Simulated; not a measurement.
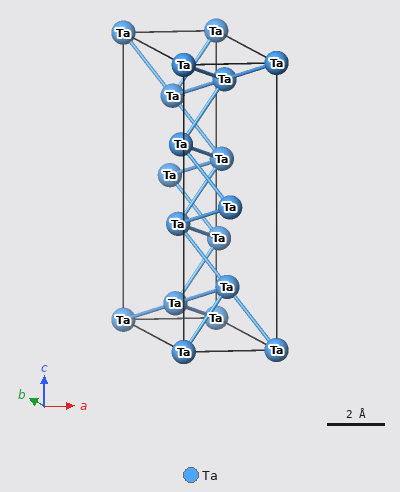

Fig. 1: The structure as given in the input (ball-and-stick view of the cell of the calculation, seen slightly off an axis).

Single-point calculation, with input and output: Ta

Ta (Im-3m, 10 atoms in the cell), computed with DFT PBE, scalar-relativistic, plane waves, PAW, no spin polarisation.

The structure derives from an entry of the Crystallography Open Database. It belongs to a series of runs on one base structure; here: bulk in the cell of the (3 1 0) plane.

**What the program printed**
```
Engine: dft, aarch64-unknown-linux-gnu
Pseudopotentials: kind: paw
Pseudopotential: Ta, paw, valence charge 13, recommended cutoff 420 eV (normal), Ta.paw
Functional definition: PBE
  parameter kappa = 0.804
  parameter beta = 0.06672455060314922
  exchange = pbe_x(kappa = kappa, mu = beta*pi^2/3)
  correlation = pbe_c(beta = beta)
Crystal: 10 atoms, lattice volume = 182.772 Å³
Basis set: ecut = 420 eV, 3559 PW (Γ), exchange–correlation on 48×80×144 points (8 copies of the dense FFT grid, shifted against one another)
Bands: 78, of which v1, the nominal top of the filled ones, is band 65 counted from 1 (64 counted from 0)
Symmetry: 40 space group operations
Space group: Im-3m (ITA 229), of the structure as read, at distance tolerance 5.7e-5 Å
k-points: 117 of 400
Non-local potential: Ta, projectors of the file, l = 0: 3, l = 1: 2, l = 2: 2, l = 3: 1
PAW form: soft (Blöchl's): semilocal exchange-correlation on the pseudo side does not see the compensation charge
PAW one-centre angular grid: Ta, 590 points (default); XC on 64 Gauss nodes
Initial density: superposition of atomic densities (neutral atoms: chi_scale 0, normalization atom), corrected by the library's trained network
Initial wavefunctions: pseudopotential atomic-orbital guess
Functional: x = pbe(κ = 0.804, μ = 0.2195149727645171), c = pbe(β = 0.06672455060314922)
SCF iter   1: F=—  HF=-99322.538034 eV  |F-HF|=—  |Δ(HF+E_count)|=         —  Δρ=2.07e-3  dr2=2.49e-3  ethr=1.77e-3  ⟨swp⟩=6.1  Hψ=36082  notcnv=0  defer=14
preconditioner: auto → Kerker (q_TF=auto, 2.578 Å⁻¹)  [metal: Δε(μ)=0.001 eV  Ē_g=4.103 eV  σ=0.100 eV  W_gap=0.01  n_scr=48 (ndim 8)  ℏωp=19.4 eV  f_vac=0.000  D(μ)=13.23/eV (n_scr^D=146)]
SCF iter   2: F=—  HF=-99322.537018 eV  |F-HF|=—  |Δ(HF+E_count)|=   1.02e-3  Δρ=1.23e-3  dr2=1.04e-3  ethr=1.91e-6  ⟨swp⟩=2.3  Hψ=17634  notcnv=0  defer=23
SCF iter   3: F=—  HF=-99322.537926 eV  |F-HF|=—  |Δ(HF+E_count)|=   9.08e-4  Δρ=1.46e-4  dr2=1.54e-5  ethr=7.98e-7  ⟨swp⟩=2.5  Hψ=11429  notcnv=0  defer=23
SCF iter   4: F=—  HF=-99322.537884 eV  |F-HF|=—  |Δ(HF+E_count)|=   4.23e-5  Δρ=3.62e-5  dr2=1.06e-6  ethr=1.19e-8  ⟨swp⟩=2.5  Hψ=14514  notcnv=0  defer=23
iter 5 did not close the SCF: its close was put off for the readings that it lacked (scf_convergence_deferred on its scf_iter line)
SCF iter   5: F=-99322.537885 eV  HF=-99322.537884 eV  |F-HF|=2.87e-9  |Δ(HF+E_count)|=   6.81e-7  Δρ=2.88e-6  dr2=6.20e-9  ethr=8.12e-10  ⟨swp⟩=2.4  Hψ=13640  notcnv=0  defer=23
SCF iter   6: F=-99322.537885 eV  HF=-99322.537885 eV  |F-HF|=0.00e0  |Δ(HF+E_count)|=   4.44e-9  Δρ=4.12e-7  dr2=1.52e-10  ethr=4.77e-12  ⟨swp⟩=7.2  Hψ=31372  notcnv=0
SCF 1 converged in 6 iterations: F = -99322.537885 eV  dr2 = 1.52e-10
  greatest PAW one-centre occupation: 0.999 electrons in one spin orbital (limit 2), on the Ta atom at site 9 (counted from 0), in its partial waves of l = 0
```

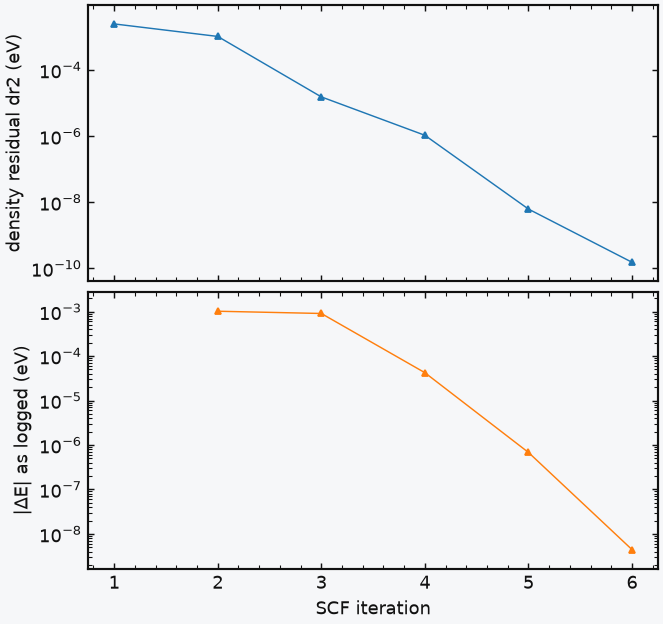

Fig. 2: Convergence of the self-consistent field: density residual dr2 and size of the energy change against the SCF iteration. The residual falls at every step.

```
SCF converged after 6 iterations
Free energy (F): -99322.537885 eV
Harris-Foulkes:  -99322.537885 eV  (|F-HF|=0.00e0)
Internal energy: -99322.471755 eV  (E = F + TS)
E sigma→0 (E₀):  -99322.504820 eV
Entropy (-TS):   -0.066130 eV (-6.613 meV/atom)
Fermi energy:    18.327724 eV
--- Per-component energies (eV) ---
  E_band       = -1074.930016
  E_kinetic    = 3656.209906
  E_local      = -5557.837875  (includes V_loc(G=0)·N_el)
  E_nonlocal   = 147.240564
  E_hartree    = 1923.920199
  E_xc         = -2183.497488
  E_vxc        = -2039.019037  (∫ρ·V_xc dr)
  E_paw        = -83965.962698  (= ΣΔE_a)
  E_vpaw       = -1129.365106  (= ΣTr[D̂ρ^β])
  E_aug_tail   = 0.001328  (compensation charges beyond the density's cutoff)
  E_ewald      = -13342.545689
  E_smearing   = -0.066130  (= −TS)
  E_closure    = 0.000000  (closes the sum)
  Σ components = -99322.537885   (vs F -99322.537885, Δ=0.00e0)
--- Forces (eV/Å), atoms counted from 1 ---
  atom   1  Ta     0.00000000     0.00000000     0.00000000
  atom   2  Ta     0.00000000    -0.00000000     0.00000000
  atom   3  Ta    -0.00000000    -0.00000000    -0.00000000
  atom   4  Ta     0.00000000    -0.00000000    -0.00000000
  atom   5  Ta     0.00000000    -0.00000000    -0.00000000
  atom   6  Ta     0.00000000    -0.00000000    -0.00000000
  atom   7  Ta     0.00000000     0.00000000     0.00000000
  atom   8  Ta     0.00000000    -0.00000000    -0.00000000
  atom   9  Ta     0.00000000    -0.00000000     0.00000000
  atom  10  Ta    -0.00000000    -0.00000000     0.00000000
  max |Σ_I F_I| component: 1.39e-25 eV/Å
--- Stress (GPa, compression-positive) ---
       -0.025313      -0.000000      -0.000000
       -0.000000       0.307800       0.029811
       -0.000000       0.029811       0.142986
  P = ⅓ Tr σ = 0.1418 GPa (1.418 kbar)
--- Band table (eV; the first three rows and the last of 117) ---
  k-point 0: bands = ["-48.7820", "-48.7352", "-48.7352", "-48.6732", "-48.6549", "-48.6549", "-48.6549", "-48.6549", "-48.6291", "-48.6291", "-15.8733", "-15.6739", "-15.6739", "-15.6738", "-15.6738", "-15.5847", "-15.5847", "-15.3534", "-15.3534", "-15.2860", "-15.2860", "-15.2251", "-15.2251", "-15.2250", "-15.2250", "-15.1600", "-15.1600", "-15.1110", "-15.0423", "-15.0423", "-15.0422", "-15.0422", "-14.9145", "-14.9145", "-14.8417", "-14.8417", "-14.7567", "-14.7509", "-14.7500", "-14.7480", "10.4895", "12.4496", "12.4496", "14.0244", "15.2480", "15.2480", "15.2482", "15.2482", "15.5854", "15.5854", "15.8337", "15.8337", "16.8323", "16.9845", "16.9845", "16.9853", "16.9853", "18.5153", "18.5153", "18.6086", "18.6086", "18.6661", "18.6661", "18.6665", "18.6665", "19.0654", "19.0661", "19.0666", "19.8526", "20.2950", "20.2950", "20.2955", "20.2955", "20.3753", "20.3753", "20.5389", "20.5389", "20.5877"]
  k-point 1: bands = ["-48.7787", "-48.7541", "-48.7140", "-48.6722", "-48.6719", "-48.6623", "-48.6469", "-48.6416", "-48.6328", "-48.6288", "-15.8589", "-15.7533", "-15.7119", "-15.6606", "-15.5920", "-15.5885", "-15.5058", "-15.3492", "-15.3394", "-15.3352", "-15.3227", "-15.2837", "-15.2702", "-15.2208", "-15.1810", "-15.1690", "-15.1536", "-15.1196", "-15.0986", "-15.0024", "-14.9925", "-14.9879", "-14.9271", "-14.8863", "-14.8463", "-14.8038", "-14.7816", "-14.7769", "-14.7596", "-14.7566", "10.6265", "11.6539", "13.3254", "14.1236", "14.8167", "14.8383", "15.4058", "15.4990", "15.5368", "15.5943", "15.8477", "16.1078", "16.4036", "16.7641", "16.9524", "17.2797", "17.7676", "17.8886", "18.2009", "18.3990", "18.4585", "18.6882", "18.8470", "18.9970", "19.0129", "19.0432", "19.1645", "19.4758", "19.5890", "19.9342", "19.9778", "20.0509", "20.1795", "20.2622", "20.3142", "20.4255", "20.7091", "20.8950"]
  k-point 2: bands = ["-48.7691", "-48.7691", "-48.6924", "-48.6924", "-48.6681", "-48.6681", "-48.6391", "-48.6391", "-48.6329", "-48.6329", "-15.8174", "-15.8174", "-15.7061", "-15.7061", "-15.5132", "-15.5132", "-15.4717", "-15.4717", "-15.3258", "-15.3258", "-15.3102", "-15.3102", "-15.2877", "-15.2877", "-15.1578", "-15.1578", "-15.1441", "-15.1441", "-15.0742", "-15.0742", "-14.9357", "-14.9357", "-14.8700", "-14.8700", "-14.8357", "-14.8357", "-14.7933", "-14.7933", "-14.7748", "-14.7748", "11.0263", "11.0263", "14.1647", "14.1647", "14.4054", "14.4054", "15.4490", "15.4490", "15.5985", "15.5985", "16.0531", "16.0531", "16.4679", "16.4679", "17.3088", "17.3088", "17.7094", "17.7094", "18.3730", "18.3730", "18.6579", "18.6579", "18.8717", "18.8717", "18.9746", "18.9746", "19.4423", "19.4423", "19.4559", "19.4559", "20.0385", "20.0385", "20.2850", "20.2850", "20.5012", "20.5012", "20.6127", "20.6127"]
  k-point 116: bands = ["-48.6800", "-48.6771", "-48.6752", "-48.6745", "-48.6736", "-48.6729", "-48.6719", "-48.6713", "-48.6694", "-48.6665", "-15.8124", "-15.8004", "-15.7621", "-15.7586", "-15.6885", "-15.6807", "-15.6656", "-15.6579", "-15.4574", "-15.4259", "-15.3100", "-15.2379", "-15.2287", "-15.1896", "-15.1701", "-15.1650", "-15.1618", "-15.1536", "-15.1420", "-15.1320", "-15.1212", "-15.0647", "-14.9340", "-14.8909", "-14.8898", "-14.8660", "-14.8318", "-14.8274", "-14.8137", "-14.7995", "14.2387", "14.5000", "14.5614", "14.6127", "14.6599", "14.6889", "14.9304", "15.4059", "15.4658", "16.7137", "16.7311", "16.7825", "16.9089", "16.9555", "17.0415", "17.0681", "17.0777", "17.1389", "17.3443", "17.3692", "17.5816", "17.8500", "17.9691", "17.9734", "18.3988", "18.4732", "18.5475", "18.8276", "19.1821", "19.2614", "19.8010", "20.9485", "21.3904", "21.7454", "21.8921", "22.0237", "22.0593", "22.3316"]
```

The run was set up as follows.

**The input**
```yaml
crystal:
  lattice:
    - [3.3187896401, 0.0, 0.0]
    - [-1.6593948201, 5.2474671689, 0.0]
    - [0.0, 0.0, 10.4949343378]
  atoms:
    - { symbol: Ta, position: [0.0, 0.0, 0.0] }
    - { symbol: Ta, position: [0.3, 0.6, 0.1] }
    - { symbol: Ta, position: [0.2, 0.4, 0.4] }
    - { symbol: Ta, position: [0.1, 0.2, 0.7] }
    - { symbol: Ta, position: [0.4, 0.8, 0.8] }
    - { symbol: Ta, position: [0.6, 0.2, 0.2] }
    - { symbol: Ta, position: [0.9, 0.8, 0.3] }
    - { symbol: Ta, position: [0.5, 0.0, 0.5] }
    - { symbol: Ta, position: [0.8, 0.6, 0.6] }
    - { symbol: Ta, position: [0.7, 0.4, 0.9] }
basis:
  ecutwfc: 420
kpoints:
  mp_grid: { grid: [10, 10, 4] }
hamiltonian:
  xc: pbe
scf:
  occupations: { method: gaussian, width: 0.1 }
output:
  forces: true
  stress: true
  eigenvalues: true
```

Launch command:
```bash
dft run input.yaml --threads 4 --pin off --max-ram 11264MiB --backend cpu --events-out ev --progress --plain --runs-dir out
```

**Results in brief**

- outcome: converged
- space group (tolerance 0.01 Å): Im-3m (229)
- electrons treated: 130
- free energy: −99322.5379 eV
- Fermi energy: 18.328 eV
- gap on the k-point mesh: none (metallic)
- pressure: 0.14 GPa
- largest force (length of the vector): under 0.001 eV/Å
- hardware: 4 threads of Arm Neoverse V1, 24 GiB of memory available, shared host
- wall time: 19 s (CPU time 76 s)
- peak memory: 1.3 GiB

**Remarks**

Spin–orbit coupling is left out, which matters for Ta.
